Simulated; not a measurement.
# Formation energy of Pt_B in BP

Pt on a B site (Pt_B) in BP (F4̄3m), in a supercell of 54 atoms. The energies are r²SCAN results of an electronic-structure code. Formation energies are given with chemical potentials of the pure elements. For B that is the B-rich limit. Other conditions shift all charge states alike, by an amount that depends on the compounds of Pt too. The solid line is the lowest formation energy, dotted lines continue each charge state, and the slope is the charge.

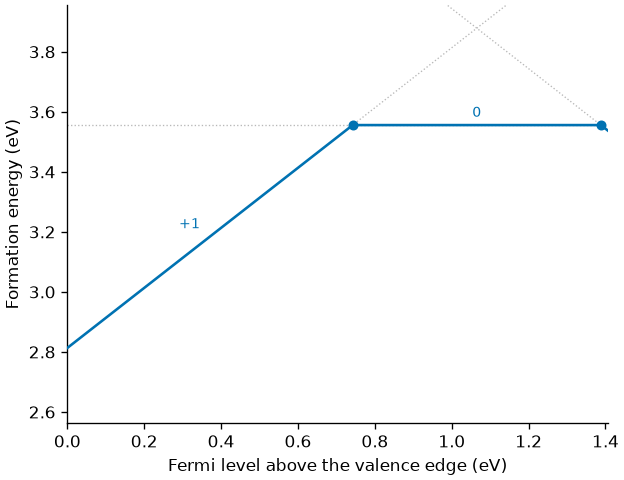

As the Fermi level rises through the gap, the lowest state goes +1 → 0 → −1. The transition levels are ε(+1/0) = 0.74 eV and ε(0/−1) = 1.39 eV above the valence edge. ε(0/−1) lies so close to a band edge that a cell of 54 atoms can't tell it from a shallow level.

Charge states from +1 to −1 were run. Charged states carry corrections for the periodic images and the potential's zero, of up to 0.64 eV. The gap is 1.41 eV in r²SCAN, as a rule still less than the measured one. The chemical potential of Pt is that of the pure element; where a compound with the host's elements holds it more firmly, the true limit is lower, which raises all these energies alike and leaves the levels alone.

Unless a measurement is named, the values are calculated.

Wall times in the study that this comes from, which may hold more runs than are used here, all on 4 threads of Arm Neoverse V2, shared host:

| run | level | formula | atoms | charge | k-mesh | cutoff | runs | wall time |
| --- | --- | --- | --- | --- | --- | --- | --- | --- |
| relaxation of atoms | r2SCAN | B26P27Pt | 54 | -1 | 2×2×2 | 500 eV | 1 | 3.9 min |
| relaxation of atoms | r2SCAN, spin-polarised | B26P27Pt | 54 | 0 | 2×2×2 | 500 eV | 1 | 7.2 min |
| relaxation of atoms | r2SCAN | B26P27Pt | 54 | +1 | 2×2×2 | 500 eV | 1 | 2.2 min |
| relaxation of atoms | r2SCAN, spin-polarised | B26P27Pt | 54 | -1 | 2×2×2 | 500 eV | 1 | 5.4 min |
| relaxation of atoms | r2SCAN, spin-polarised | B26P27Pt | 54 | +1 | 2×2×2 | 500 eV | 1 | 6.6 min |
| relaxation of atoms | r2SCAN | BP | 2 | 0 | 6×6×6 | 500 eV | 1 | 1 s |
| SCF, from a saved state | r2SCAN | B26P27Pt | 54 | -1 | 2×2×2 | 500 eV | 1 | 23 s |
| SCF, from a saved state | r2SCAN, spin-polarised | B26P27Pt | 54 | 0 | 2×2×2 | 500 eV | 4 | 99 s to 3.2 min each |
| SCF and fields at the nuclei, from a saved state | r2SCAN, spin-polarised | B26P27Pt | 54 | 0 | 2×2×2 | 500 eV | 1 | 47 s |
| SCF, from a saved state | r2SCAN | B26P27Pt | 54 | +1 | 2×2×2 | 500 eV | 1 | 22 s |
| SCF and fields at the nuclei, from a saved state | r2SCAN, spin-polarised | B26P27Pt | 54 | -1 | 2×2×2 | 500 eV | 1 | 49 s |
| SCF and fields at the nuclei, from a saved state | r2SCAN, spin-polarised | B26P27Pt | 54 | +1 | 2×2×2 | 500 eV | 1 | 55 s |
| SCF and bands | r2SCAN | BP | 2 | 0 | 6×6×6 | 500 eV | 1 | 1.8 s |
| place-levels (post-processing) | r2SCAN | B26P27Pt | 54 | 0 | – | – | 1 | 0.5 s |

Each time is that of one step. Some steps read the files of earlier runs, which need not all be listed here.
